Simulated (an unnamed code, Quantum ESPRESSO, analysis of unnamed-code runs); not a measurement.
**A hop of S in Al2ZnS4 (Fd-3m), charge +2 (Quantum ESPRESSO)**

How high is the barrier when S changes place in Al2ZnS4 (Fd-3m)? The case: V_S hop (3.3 Å), charge +2, in a cell of 56 host atoms with 1 S taken out.

Main program and level: Quantum ESPRESSO 7.5; Quantum ESPRESSO plane-wave DFT, PBEsol, GBRV 1.5 PBEsol potentials; nudged elastic band between two relaxed defect structures at fixed charge in a uniform background.

### Step 1. The starting structure

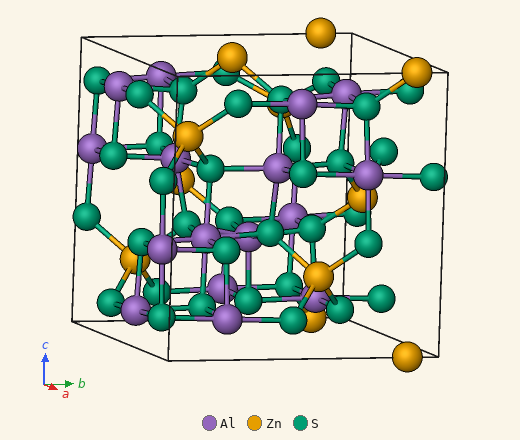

The starting structure, seen slightly off an axis (aluminium purple, zinc orange, sulfur teal). Bonds to atoms that aren't drawn are left out. Some periodic images of atoms are drawn too.

The cell holds 55 atoms: 16 Al, 8 Zn and 31 S. Its edges and angles: a = 9.974 Å, b = 9.974 Å, c = 9.974 Å, α = 90.0°, β = 90.0°, γ = 90.0°. It derives from Al2ZnS4 (space group Fd-3m). Nearest the centre at fractional (0.500, 0.616, 0.500): S55 at 1.55 Å, Al12 at 1.99 Å, Al6 at 1.99 Å, S32 at 2.76 Å, S50 at 2.77 Å, Al15 at 2.98 Å, S29 at 3.08 Å, S43 at 3.08 Å. The cell carries charge +2.

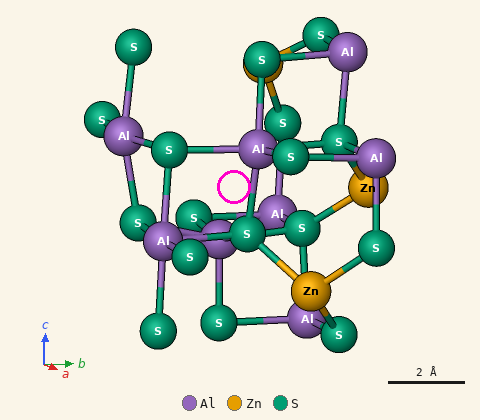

The atoms within 5 Å of the centre. A ring marks the middle of the ideal hop wherever no atom is near it.

The cell's shortest repeat is 10.0 Å.

### Step 2. Relaxation of the start point, charge +2

The ends come first: from an unrelaxed start the top is counted from too high an energy, and the barrier comes out too low. Quantum ESPRESSO starts from the structure that the unnamed code relaxed. The charge of +2 is set by the electron count, and a uniform background keeps the cell neutral.

Contents of pw.in:

```
&CONTROL
  calculation = 'relax'
  prefix = 'pwscf'
  outdir = './tmp'
  pseudo_dir = './pseudo'
  tprnfor = .true.
  disk_io = 'low'
  nstep = 70
  forc_conv_thr = 0.00078
  etot_conv_thr = 0.0001
/
&SYSTEM
  ibrav = 0
  nat = 55
  ntyp = 3
  ecutwfc = 40
  ecutrho = 324
  nbnd = 200
  occupations = 'fixed'
  tot_charge = 2
  nosym = .true.
/
&ELECTRONS
  conv_thr = 6d-08
  electron_maxstep = 100
  mixing_beta = 0.5
/
&IONS
  ion_dynamics = 'bfgs'
/
ATOMIC_SPECIES
Al    26.9815 al_pbesol_v1.uspp.F.UPF
Zn    65.3800 zn_pbesol_v1.uspp.F.UPF
S     32.0600 s_pbesol_v1.4.uspp.F.UPF
CELL_PARAMETERS angstrom
   9.9740448050    0.0000000000    0.0000000000
   0.0000000000    9.9740448050    0.0000000000
   0.0000000000    0.0000000000    9.9740448050
ATOMIC_POSITIONS crystal
Al     0.3770161998    0.3427424498    0.6230172497
Al     0.3751858398    0.8786678596    0.1258727599
Al     0.8745862696    0.3749748098    0.1253979299
Al     0.8740568296    0.8784500596    0.6249661797
Al     0.3752039498    0.1259159099    0.8786349896
Al     0.3770168998    0.6230368897    0.3427214298
Al     0.8745765896    0.1254279799    0.3749507798
Al     0.8740409696    0.6249966097    0.8784037396
Al     0.1215322099    0.1256712199    0.6247880597
Al     0.1215053399    0.6248187197    0.1256356099
Al     0.6250364497    0.1255832199    0.1255586999
Al     0.6570560897    0.6231070697    0.6230696897
Al     0.1243082899    0.3706691098    0.8757134496
Al     0.1243221899    0.8757730396    0.3706317798
Al     0.6248725597    0.3750705098    0.3750163998
Al     0.6294617597    0.8760692996    0.8760234296
Zn     0.2479891599    0.2526525599    0.2526219199
Zn     0.2123038499    0.7890729796    0.7890291396
Zn     0.7489583896    0.2524314799    0.7527603196
Zn     0.7489649396    0.7528118496    0.2523812499
Zn    -0.0025123100    0.0014743800    0.0014409600
Zn     0.0060955500    0.4937414698    0.4937080298
Zn     0.5052464897   -0.0071685400    0.4939168298
Zn     0.5052347597    0.4939485798   -0.0071844200
S      0.3834953898    0.1193455899    0.1193033699
S      0.8808253096    0.1188706999    0.6163476097
S      0.8808099496    0.6163852097    0.1188300199
S      0.3656376198    0.3666653398    0.8597405396
S      0.3656431898    0.8597771096    0.3666343898
S      0.8646133696    0.3661548798    0.3661209998
S      0.8674703596    0.8654445496    0.8654154096
S      0.3824655298    0.3904200698    0.3903955198
S      0.3868146898    0.8872296296    0.8871947696
S      0.8844117896    0.3853361498    0.8843397996
S      0.8844088796    0.8843805396    0.3852971398
S      0.3658908998    0.1166388199    0.6338497697
S      0.3658940798    0.6338717097    0.1166335999
S      0.8656174496    0.1347938399    0.1347685199
S      0.8833215896    0.6341791097    0.6341488297
S      0.1401780599    0.3669778098    0.6344045497
S      0.1343616799    0.8657158796    0.1324717299
S      0.6334867697    0.3669322898    0.1352162099
S      0.6330872997    0.8601740496    0.6345944997
S      0.1343736599    0.1324928999    0.8656798296
S      0.1401837799    0.6344439997    0.3669420098
S      0.6334889397    0.1352533899    0.3668867398
S      0.6330807697    0.6346215697    0.8601369896
S      0.1159572899    0.3847295598    0.1157352899
S      0.1132401999    0.8860739796    0.6140020097
S      0.6102759697    0.3896283798    0.6176982697
S      0.6152156097    0.8840971296    0.1160907499
S      0.1159504199    0.1157821199    0.3847070898
S      0.1132329999    0.6140307497    0.8860406796
S      0.6152181197    0.1161344599    0.8840663696
S      0.6102754797    0.6177479597    0.3896075698
K_POINTS crystal
1
0.25 0.25 0.25 1.0
```

Run with:

```sh
$ OMP_NUM_THREADS=1 mpirun -n 16 pw.x -in pw.in > pw.out
```

Log:

```text
[shortened: banners, details of potentials and solvers, and blank lines are left out]
     one sub-group per band group will be used
     scalapack distributed-memory algorithm (size of sub-group:  2*  2 procs)
     bravais-lattice index     =            0
     lattice parameter (alat)  =      18.8482  a.u.
     unit-cell volume          =    6695.9245 (a.u.)^3
     number of atoms/cell      =           55
     number of atomic types    =            3
     number of electrons       =       392.00
     number of Kohn-Sham states=          200
     kinetic-energy cutoff     =      40.0000  Ry
     charge density cutoff     =     324.0000  Ry
     scf convergence threshold =      6.0E-08
     mixing beta               =       0.5000
     number of iterations used =            8  plain     mixing
     energy convergence thresh.=      1.0E-04
     force convergence thresh. =      7.8E-04
     Exchange-correlation= SLA  PW   PSX  PSC
                           (   1   4  10   8   0   0   0)
     nstep                     =           70
     crystal axes: (cart. coord. in units of alat)
               a(1) = (   1.000000   0.000000   0.000000 )
               a(2) = (   0.000000   1.000000   0.000000 )
               a(3) = (   0.000000   0.000000   1.000000 )
     PseudoPot. # 1 for Al read from file:
     al_pbesol_v1.uspp.F.UPF
     Pseudo is Ultrasoft + core correction, Zval =  3.0
[...]
PseudoPot. # 2 for Zn read from file:
     zn_pbesol_v1.uspp.F.UPF
     Pseudo is Ultrasoft, Zval = 20.0
[...]
PseudoPot. # 3 for S  read from file:
     s_pbesol_v1.4.uspp.F.UPF
     Pseudo is Ultrasoft + core correction, Zval =  6.0
[...]
atomic species   valence    mass     pseudopotential
     Al                3.00    26.98150     Al( 1.00)
     Zn               20.00    65.38000     Zn( 1.00)
     S                 6.00    32.06000     S ( 1.00)
     No symmetry found
     site n.     atom                  positions (alat units)
         1        Al     tau(   1) = (   0.3770162   0.3427424   0.6230172  )
         2        Al     tau(   2) = (   0.3751858   0.8786679   0.1258728  )
         3        Al     tau(   3) = (   0.8745863   0.3749748   0.1253979  )
         4        Al     tau(   4) = (   0.8740568   0.8784501   0.6249662  )
         5        Al     tau(   5) = (   0.3752039   0.1259159   0.8786350  )
         6        Al     tau(   6) = (   0.3770169   0.6230369   0.3427214  )
         7        Al     tau(   7) = (   0.8745766   0.1254280   0.3749508  )
         8        Al     tau(   8) = (   0.8740410   0.6249966   0.8784037  )
[...]
number of k points=     1
                       cart. coord. in units 2pi/alat
        k(    1) = (   0.2500000   0.2500000   0.2500000), wk =   2.0000000
     Dense  grid:   659439 G-vectors     FFT dimensions: ( 108, 108, 108)
     Smooth grid:   228487 G-vectors     FFT dimensions: (  75,  75,  75)
     starting charge     393.9602, renormalised to     392.0000
     Self-consistent Calculation
     iteration #  1     ecut=    40.00 Ry     beta= 0.50
     total energy              =   -4545.70742772 Ry
     estimated scf accuracy    <       2.26485956 Ry
     iteration #  2     ecut=    40.00 Ry     beta= 0.50
     total energy              =   -4546.12816678 Ry
     estimated scf accuracy    <       0.19499261 Ry
     iteration #  3     ecut=    40.00 Ry     beta= 0.50
     total energy              =   -4546.16067541 Ry
     estimated scf accuracy    <       0.07204201 Ry
[...]
estimated scf accuracy    <       0.00000617 Ry
     iteration # 11     ecut=    40.00 Ry     beta= 0.50
     total energy              =   -4546.17150286 Ry
     estimated scf accuracy    <       0.00000023 Ry
     iteration # 12     ecut=    40.00 Ry     beta= 0.50
     total energy              =   -4546.17150284 Ry
     estimated scf accuracy    <       0.00000011 Ry
     iteration # 13     ecut=    40.00 Ry     beta= 0.50
     End of self-consistent calculation
          k = 0.2500 0.2500 0.2500 ( 28600 PWs)   bands (ev):
  -118.6809-118.3010-118.3009-118.2991-118.2599-118.2519-118.2518-118.2240
   -73.0758 -72.9780 -72.9711 -72.6350 -72.6350 -72.6315 -72.6314 -72.6312
   -72.6262 -72.6243 -72.6213 -72.6212 -72.5980 -72.5860 -72.5859 -72.5844
   -72.5822 -72.5789 -72.5788 -72.5749 -72.5749 -72.5552 -72.5508 -72.5497
    -7.4268  -7.0895  -7.0790  -7.0053  -6.5992  -6.5821  -6.5413  -6.2402
    -6.0393  -6.0235  -5.9443  -5.8499  -5.7467  -5.7163  -5.6768  -5.6261
    -5.6036  -5.5775  -5.5484  -5.5143  -5.4304  -5.3941  -5.3632  -5.2916
    -5.2847  -5.2226  -5.2153  -5.1744  -5.1692  -5.1588  -5.1435  -0.3577
    -0.3418  -0.3317  -0.1421  -0.1296  -0.1260  -0.1023  -0.0775  -0.0589
[...]
highest occupied, lowest unoccupied level (ev):     6.2026    8.8310
!    total energy              =   -4546.17150286 Ry
     estimated scf accuracy    <          4.5E-09 Ry
     The total energy is the sum of the following terms:
     one-electron contribution =   -4159.94608326 Ry
     hartree contribution      =    2227.71241197 Ry
     xc contribution           =    -662.26931119 Ry
     ewald contribution        =   -1951.66852037 Ry
     convergence has been achieved in  13 iterations
     Forces acting on atoms (cartesian axes, Ry/au):
     atom    1 type  1   force =     0.00008512   -0.00009602   -0.00009540
     atom    2 type  1   force =     0.00007271    0.00010516    0.00003579
     atom    3 type  1   force =     0.00005294    0.00000271   -0.00000696
     atom    4 type  1   force =     0.00003916    0.00000658   -0.00002978
     atom    5 type  1   force =     0.00002841    0.00000995    0.00011127
     atom    6 type  1   force =     0.00006935   -0.00005902   -0.00006907
     atom    7 type  1   force =     0.00005800    0.00000966   -0.00001192
     atom    8 type  1   force =     0.00006567   -0.00002826    0.00003347
[...]
Total force =     0.002452     Total SCF correction =     0.000215
     BFGS Geometry Optimization
     Energy error            =      6.0E-06 Ry
     Gradient error          =      5.4E-04 Ry/Bohr
     bfgs converged in   1 scf cycles and   0 bfgs steps
     (criteria: energy <  1.0E-04 Ry, force <  7.8E-04 Ry/Bohr)
     End of BFGS Geometry Optimization
     Final energy             =   -4546.1715028574 Ry
Begin final coordinates
ATOMIC_POSITIONS (crystal)
Al               0.3770161998        0.3427424498        0.6230172497
Al               0.3751858398        0.8786678596        0.1258727599
Al               0.8745862696        0.3749748098        0.1253979299
Al               0.8740568296        0.8784500596        0.6249661797
Al               0.3752039498        0.1259159099        0.8786349896
Al               0.3770168998        0.6230368897        0.3427214298
Al               0.8745765896        0.1254279799        0.3749507798
Al               0.8740409696        0.6249966097        0.8784037396
[...]
End final coordinates
   JOB DONE.
```

The job ended after 83 s (16 MPI ranks of Arm Neoverse N1, shared host; peak memory 4.2 GiB; 22 min of CPU time).

No atom moved by 0.005 Å in the relaxation.

Neighbours of S55 at the end:

```tsv
atom	distance (Å)
Zn20	2.367
Al6	2.374
Al12	2.375
Al15	2.429
S32	3.210
S50	3.218
S29	3.440
S43	3.445
```

Read from the output:

```
highest filled level                                                                              : 6.203 eV
lowest empty level                                                                                : 8.831 eV
r.m.s. move of the farther half of the atoms                                                      : 0.05152 Å
largest move from the ideal geometry of this structure, a common shift of the far atoms taken out : 0.6649 Å
```

The forces met the threshold at once, with a largest force component of 0.014 eV/Å, so no atom was moved.

[end of part 1 of 3]

[Logs are printed without paths, hosts, clocks, repeated set-up lines and the standing remarks that a program may print on its own settings, such as how far it seeks lower states.]

[Hosts, paths, dates, database ids (printed as entryN), source tags and the programs' standing remarks are cut or masked in the printed files.]
